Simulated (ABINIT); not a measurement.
## SnTe: elastic calculation (part 1 of 4)

SnTe (2 atoms in the cell), computed with Kohn-Sham DFT of a periodic cell, PBEsol, PseudoDojo NC SR PBEsol v0.4.1 standard, no spin polarisation (ABINIT 10.8.3).

The structure derives from an entry of the Crystallography Open Database.

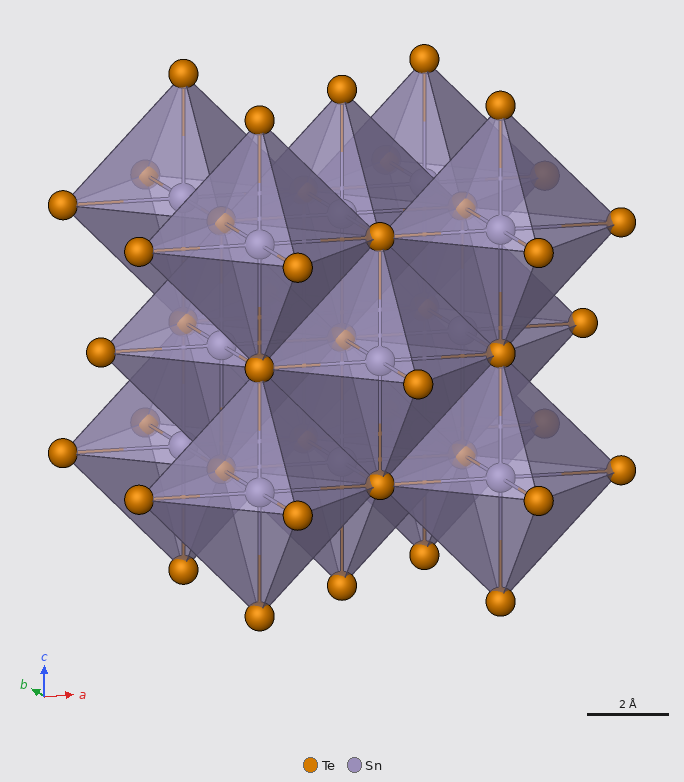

**Figure 1.** The structure as given in the input (polyhedral view of the cell 4 times as large as that of the calculation, set on its symmetry axes, seen slightly off an axis; polyhedra are completed across the faces of the cell). An atom can appear more than once, as a periodic image.

**Input file**
```
ndtset 3

pp_dirpath "./"
pseudos "Te.upf, Sn.upf"

acell 3*1.0 Angstrom
rprim
     0.0000000000     3.1436290200     3.1436290200
     3.1436290200     0.0000000000     3.1436290200
     3.1436290200     3.1436290200     0.0000000000
ntypat 2
znucl 52 50
natom 2
typat 1 2
chkprim 0
chksymtnons 0
tolsym 1.0e-6
xred
            1/2            1/2            1/2
            0.0            0.0            0.0

ecut 1088.455450 eV
ecutsm 0.5

ngkpt 4 4 4
nshiftk 4
shiftk
     0.5000000000     0.5000000000     0.5000000000
     0.5000000000     0.0000000000     0.0000000000
     0.0000000000     0.5000000000     0.0000000000
     0.0000000000     0.0000000000     0.5000000000

ixc -116133

nband 15
occopt 1

nstep 80
diemac 6.0

prteig 0
prtebands 0
prtwf 0
prtden 0
prtpot 0

kptopt1 1
tolvrs1 1.0e-15
prtwf1 1

iscf2 -3
rfelfd2 2
rfdir2 1 1 1
getwfk2 1
kptopt2 2
nqpt2 1
qpt2 0.0 0.0 0.0
tolwfr2 1.0e-18
prtwf2 1

rfelfd3 3
rfphon3 1
rfstrs3 3
rfatpol3 1 2
rfdir3 1 1 1
getwfk3 1
getddk3 2
kptopt3 2
nqpt3 1
qpt3 0.0 0.0 0.0
tolvrs3 1.0e-10
```

**File mrgddb.in**
```
merged_DDB
SnTe
2
runo_DS1_DDB
runo_DS3_DDB
```

**File anaddb.abi**
```
ddb_filepath "merged_DDB"
output_file "anaddb.abo"
outdata_prefix "ana"
asr 1
chneut 1
dipdip 1
dieflag 3
enunit 0
elaflag 3
instrflag 1
piezoflag 3
eivec 1
nph1l 1
qph1l 0.0 0.0 0.0 1.0
nph2l 3
qph2l
  1.0 0.0 0.0 0.0
  0.0 1.0 0.0 0.0
  0.0 0.0 1.0 0.0
```

Launch command:
```bash
mpirun --bind-to none -np 4 abinit run.abi > log 2>&1
mrgddb < mrgddb.in > mrgddb.log 2>&1
anaddb anaddb.abi > anaddb.log 2>&1
```

**Output**
```
.Version 10.8.3 of ABINIT
 DATASET    1 : space group Fm -3 m (#225); Bravais cF (face-center cubic)
================================================================================
 Values of the parameters that define the memory need for DATASET  1.
     intxc =       0    ionmov =       0      iscf =       7    lmnmax =       6
     lnmax =       6     mgfft =      48  mpssoang =       3    mqgrid =    3001
     natom =       2  nloc_mem =       1    nspden =       1   nspinor =       1
    nsppol =       1      nsym =      48    n1xccc =    2501    ntypat =       2
    occopt =       1   xclevel =       2
       mpw =        5076          nfft =      110592          nkpt =          10
================================================================================
================================================================================

 DATASET    2 : space group Fm -3 m (#225); Bravais cF (face-center cubic)
================================================================================
 Values of the parameters that define the memory need for DATASET  2 (RF).
     intxc =       0      iscf =      -3    lmnmax =       6     lnmax =       6
     mgfft =      48  mpssoang =       3    mqgrid =    3001     natom =       2
  nloc_mem =       1    nspden =       1   nspinor =       1    nsppol =       1
      nsym =      48    n1xccc =    2501    ntypat =       2    occopt =       1
   xclevel =       2
      nfft =      110592          nkpt =         128
================================================================================
================================================================================

 DATASET    3 : space group Fm -3 m (#225); Bravais cF (face-center cubic)
================================================================================
 Values of the parameters that define the memory need for DATASET  3 (RF).
     intxc =       0      iscf =       7    lmnmax =       6     lnmax =       6
     mgfft =      48  mpssoang =       3    mqgrid =    3001     natom =       2
  nloc_mem =       1    nspden =       1   nspinor =       1    nsppol =       1
      nsym =      48    n1xccc =    2501    ntypat =       2    occopt =       1
   xclevel =       2
      nfft =      110592          nkpt =         128
================================================================================
================================================================================

--------------------------------------------------------------------------------
------------- Echo of variables that govern the present computation ------------
--------------------------------------------------------------------------------
 -outvars: echo values of preprocessed input variables --------
            acell      1.8897261259E+00  1.8897261259E+00  1.8897261259E+00 Bohr
              amu      1.27600000E+02  1.18710000E+02
          chkprim           0
      chksymtnons           0
           diemac      6.00000000E+00
             ecut      4.00000000E+01 Hartree
           ecutsm      5.00000000E-01 Hartree
           getddk1          0
           getddk2          0
           getddk3          2
           getwfk1          0
           getwfk2          1
           getwfk3          1
             iscf1          7
             iscf2         -3
             iscf3          7
              ixc     -116133
           jdtset        1    2    3
                       outvar_i_n : Printing only first  50 k-points.
           kptopt1          1
           kptopt2          2
           kptopt3          2
         kptrlatt        4   -4    4     -4    4    4     -4   -4    4
          kptrlen      4.75247831E+01
            natom           2
            nband1         15
            nband2         15
            nband3         15
           ndtset           3
            ngfft          48      48      48
             nkpt1         10
             nkpt2        128
             nkpt3        128
             nqpt1          0
             nqpt2          1
             nqpt3          1
            nstep          80
             nsym          48
           ntypat           2
        optdriver1          0
        optdriver2          1
        optdriver3          1
           prtden           0
        prtebands           0
           prteig           0
            prtwf1          1
            prtwf2          1
            prtwf3          0
           rfelfd1          0
           rfelfd2          2
           rfelfd3          3
           rfphon1          0
           rfphon2          0
           rfphon3          1
           rfstrs1          0
           rfstrs2          0
           rfstrs3          3
            rprim      0.0000000000E+00  3.1436290200E+00  3.1436290200E+00
                       3.1436290200E+00  0.0000000000E+00  3.1436290200E+00
                       3.1436290200E+00  3.1436290200E+00  0.0000000000E+00
           shiftk      5.00000000E-01  5.00000000E-01  5.00000000E-01
          spgroup         225
           tolsym      1.00000000E-06
           tolvrs1     1.00000000E-15
           tolvrs2     0.00000000E+00
           tolvrs3     1.00000000E-10
           tolwfr1     0.00000000E+00
           tolwfr2     1.00000000E-18
           tolwfr3     0.00000000E+00
            typat      1  2
                       outvars : Printing only first  50 k-points.
           xangst      3.1436290200E+00  3.1436290200E+00  3.1436290200E+00
                       0.0000000000E+00  0.0000000000E+00  0.0000000000E+00
            xcart      5.9405978893E+00  5.9405978893E+00  5.9405978893E+00
                       0.0000000000E+00  0.0000000000E+00  0.0000000000E+00
             xred      5.0000000000E-01  5.0000000000E-01  5.0000000000E-01
                       0.0000000000E+00  0.0000000000E+00  0.0000000000E+00
            znucl       52.00000   50.00000

================================================================================

 chkinp: Checking input parameters for consistency, jdtset=   1.

 chkinp: Checking input parameters for consistency, jdtset=   2.

 chkinp: Checking input parameters for consistency, jdtset=   3.

================================================================================
== DATASET  1 ==================================================================

--- !DatasetInfo
iteration_state: {dtset: 1, }
dimensions: {natom: 2, nkpt: 10, mband: 15, nsppol: 1, nspinor: 1, nspden: 1, mpw: 5076, }
cutoff_energies: {ecut:  40.0, pawecutdg:  -1.0, }
electrons: {nelect:   3.00000000E+01, charge:   0.00000000E+00, occopt:   1.00000000E+00, tsmear:   1.00000000E-02, }
meta: {optdriver: 0, ionmov: 0, optcell: 0, iscf: 7, paral_kgb: 0, }
...

 Real(R)+Recip(G) space primitive vectors, cartesian coordinates (Bohr,Bohr^-1):
 R(1)=  0.0000000  5.9405979  5.9405979  G(1)= -0.0841666  0.0841666  0.0841666
 R(2)=  5.9405979  0.0000000  5.9405979  G(2)=  0.0841666 -0.0841666  0.0841666
 R(3)=  5.9405979  5.9405979  0.0000000  G(3)=  0.0841666  0.0841666 -0.0841666
 Unit cell volume ucvol=  4.1929575E+02 bohr^3
 Angles (23,13,12)=  6.00000000E+01  6.00000000E+01  6.00000000E+01 degrees

 getcut: wavevector=  0.0000  0.0000  0.0000  ngfft=  48  48  48
         ecut(hartree)=     40.000   => boxcut(ratio)=   2.00679

--- Pseudopotential description ------------------------------------------------
- pspini: atom type   1  psp file is ./Te.upf
  52.00000  16.00000  180301                  znucl, zion, pspdat
12 -116133 2 -1 1294                          pspcod,pspxc,lmax,lloc,mmax
     nproj     2     2     2

- pspini: atom type   2  psp file is ./Sn.upf
  50.00000  14.00000  180301                  znucl, zion, pspdat
12 -116133 2 -1 1628                          pspcod,pspxc,lmax,lloc,mmax
     nproj     2     2     2

   2.07817961E+03                                ecore*ucvol(ha*bohr**3)
--------------------------------------------------------------------------------

================================================================================

--- !BeginCycle
iteration_state: {dtset: 1, }
solver: {iscf: 7, nstep: 80, nline: 4, wfoptalg: 0, }
tolerances: {tolvrs: 1.00E-15, }
...

     iter   Etot(hartree)      deltaE(h)  residm     vres2
 ETOT  1  -181.18591097776    -1.812E+02 5.817E-01 1.181E+03
 ETOT  2  -183.12069854456    -1.935E+00 4.380E-03 1.893E+03
 ETOT  3  -183.30175642548    -1.811E-01 9.062E-03 2.467E+02
 ETOT  4  -183.31412271653    -1.237E-02 1.850E-04 1.470E+02
 ETOT  5  -183.32700253488    -1.288E-02 7.809E-05 3.063E+01
 ETOT  6  -183.33004405106    -3.042E-03 2.143E-05 3.049E+00
 ETOT  7  -183.33038282619    -3.388E-04 4.307E-06 4.260E-04
 ETOT  8  -183.33038286127    -3.508E-08 2.575E-07 2.671E-03
 ETOT  9  -183.33038315465    -2.934E-07 2.772E-08 3.823E-04
 ETOT 10  -183.33038320062    -4.596E-08 4.349E-09 5.784E-08
 ETOT 11  -183.33038320098    -3.656E-10 2.751E-10 5.920E-09
 ETOT 12  -183.33038320103    -5.176E-11 1.766E-10 1.043E-09
 ETOT 13  -183.33038320105    -1.444E-11 8.676E-12 4.543E-10
 ETOT 14  -183.33038320105     1.421E-12 6.101E-12 4.685E-12
 ETOT 15  -183.33038320104     2.359E-12 2.959E-13 3.734E-12
 ETOT 16  -183.33038320105    -6.821E-13 2.171E-13 1.721E-12
 ETOT 17  -183.33038320105    -8.271E-12 1.020E-14 7.044E-14
 ETOT 18  -183.33038320105     6.423E-12 7.680E-15 2.956E-15
 ETOT 19  -183.33038320105    -4.036E-12 3.570E-16 1.323E-15
 ETOT 20  -183.33038320105     4.121E-12 2.703E-16 7.047E-16

 At SCF step   20       vres2   =  7.05E-16 < tolvrs=  1.00E-15 =>converged.

 Cartesian components of stress tensor (hartree/bohr^3)
  sigma(1 1)= -1.18472958E-05  sigma(3 2)=  0.00000000E+00
  sigma(2 2)= -1.18472958E-05  sigma(3 1)=  0.00000000E+00
  sigma(3 3)= -1.18472958E-05  sigma(2 1)=  0.00000000E+00

--- !ResultsGS
iteration_state: {dtset: 1, }
comment   : Summary of ground state results
lattice_vectors:
- [  0.0000000,   5.9405979,   5.9405979, ]
- [  5.9405979,   0.0000000,   5.9405979, ]
- [  5.9405979,   5.9405979,   0.0000000, ]
lattice_lengths: [   8.40127,    8.40127,    8.40127, ]
lattice_angles: [ 60.000,  60.000,  60.000, ] # degrees, (23, 13, 12)
lattice_volume:   4.1929575E+02
convergence: {deltae:  4.121E-12, res2:  7.047E-16, residm:  2.703E-16, diffor: null, }
etotal    :  -1.83330383E+02
entropy   :   0.00000000E+00
fermie    :   1.88523499E-01
cartesian_stress_tensor: # hartree/bohr^3
- [ -1.18472958E-05,   0.00000000E+00,   0.00000000E+00, ]
- [  0.00000000E+00,  -1.18472958E-05,   0.00000000E+00, ]
- [  0.00000000E+00,   0.00000000E+00,  -1.18472958E-05, ]
pressure_GPa:   3.4856E-01
xred      :
- [  5.0000E-01,   5.0000E-01,   5.0000E-01, Te]
- [  0.0000E+00,   0.0000E+00,   0.0000E+00, Sn]
cartesian_forces: # hartree/bohr
- [ -0.00000000E+00,  -0.00000000E+00,  -0.00000000E+00, ]
- [ -0.00000000E+00,  -0.00000000E+00,  -0.00000000E+00, ]
force_length_stats: {min:   0.00000000E+00, max:   0.00000000E+00, mean:   0.00000000E+00, }
...

 Integrated electronic density in atomic spheres:
 ------------------------------------------------
 Atom  Sphere_radius  Integrated_density
    1        2.00000         11.92770753
    2        2.00000         10.52412465
================================================================================

 ----iterations are completed or convergence reached----

 Mean square residual over all n,k,spin=   18.024E-19; max=  27.030E-17
 reduced coordinates (array xred) for    2 atoms
       0.500000000000      0.500000000000      0.500000000000
       0.000000000000      0.000000000000      0.000000000000
 rms dE/dt=  0.0000E+00; max dE/dt=  0.0000E+00; dE/dt below (all hartree)
    1       0.000000000000      0.000000000000      0.000000000000
    2       0.000000000000      0.000000000000      0.000000000000

 cartesian coordinates (angstrom) at end:
    1      3.14362902000000     3.14362902000000     3.14362902000000
    2      0.00000000000000     0.00000000000000     0.00000000000000

 cartesian forces (hartree/bohr) at end:
    1     -0.00000000000000    -0.00000000000000    -0.00000000000000
    2     -0.00000000000000    -0.00000000000000    -0.00000000000000
 frms,max,avg= 0.0000000E+00 0.0000000E+00   0.000E+00  0.000E+00  0.000E+00 h/b

 cartesian forces (eV/Angstrom) at end:
    1     -0.00000000000000    -0.00000000000000    -0.00000000000000
    2     -0.00000000000000    -0.00000000000000    -0.00000000000000
 frms,max,avg= 0.0000000E+00 0.0000000E+00   0.000E+00  0.000E+00  0.000E+00 e/A
 length scales=  1.889726125908  1.889726125908  1.889726125908 bohr
              =  1.000000000000  1.000000000000  1.000000000000 angstroms
 Fermi (or HOMO) energy (hartree) =   0.18852   Average Vxc (hartree)=  -0.37237
 Eigenvalues (hartree) for nkpt=  10  k points:
 kpt#   1, nband= 15, wtk=  0.09375, kpt= -0.1250 -0.2500  0.0000 (reduced coord)
  -1.16196   -1.16195   -1.16182   -1.16180   -1.16180   -0.60271   -0.60251   -0.60234
  -0.60220   -0.60218   -0.25650   -0.03406    0.10234    0.10706    0.16879
 prteigrs : prtvol=0 or 1, do not print more k-points.

--- !EnergyTerms
iteration_state     : {dtset: 1, }
comment             : Components of total free energy in Hartree
kinetic             :  1.03787040449959E+02
hartree             :  4.42163706813572E+01
xc                  : -4.61889300371114E+01
Ewald energy        : -1.07756745938910E+02
psp_core            :  4.95635737623993E+00
local_psp           : -1.30556754400431E+02
non_local_psp       : -5.17877213321502E+01
total_energy        : -1.83330383201047E+02
total_energy_eV     : -4.98867386790739E+03
band_energy         : -1.76598819178784E+01
...

 Cartesian components of stress tensor (hartree/bohr^3)
  sigma(1 1)= -1.18472958E-05  sigma(3 2)=  0.00000000E+00
  sigma(2 2)= -1.18472958E-05  sigma(3 1)=  0.00000000E+00
  sigma(3 3)= -1.18472958E-05  sigma(2 1)=  0.00000000E+00

-Cartesian components of stress tensor (GPa)         [Pressure=  3.4856E-01 GPa]
- sigma(1 1)= -3.48559476E-01  sigma(3 2)=  0.00000000E+00
- sigma(2 2)= -3.48559476E-01  sigma(3 1)=  0.00000000E+00
- sigma(3 3)= -3.48559476E-01  sigma(2 1)=  0.00000000E+00

================================================================================
== DATASET  2 ==================================================================

--- !DatasetInfo
iteration_state: {dtset: 2, }
dimensions: {natom: 2, nkpt: 128, mband: 15, nsppol: 1, nspinor: 1, nspden: 1, mpw: 5076, }
cutoff_energies: {ecut:  40.0, pawecutdg:  -1.0, }
electrons: {nelect:   3.00000000E+01, charge:   0.00000000E+00, occopt:   1.00000000E+00, tsmear:   1.00000000E-02, }
meta: {optdriver: 1, rfelfd: 2, }
...

 mkfilename : getwfk/=0, take file _WFK from output of DATASET   1.

 Real(R)+Recip(G) space primitive vectors, cartesian coordinates (Bohr,Bohr^-1):
 R(1)=  0.0000000  5.9405979  5.9405979  G(1)= -0.0841666  0.0841666  0.0841666
 R(2)=  5.9405979  0.0000000  5.9405979  G(2)=  0.0841666 -0.0841666  0.0841666
 R(3)=  5.9405979  5.9405979  0.0000000  G(3)=  0.0841666  0.0841666 -0.0841666
 Unit cell volume ucvol=  4.1929575E+02 bohr^3
 Angles (23,13,12)=  6.00000000E+01  6.00000000E+01  6.00000000E+01 degrees
 setup1 : take into account q-point for computing boxcut.

 getcut: wavevector=  0.0000  0.0000  0.0000  ngfft=  48  48  48
         ecut(hartree)=     40.000   => boxcut(ratio)=   2.00679
```
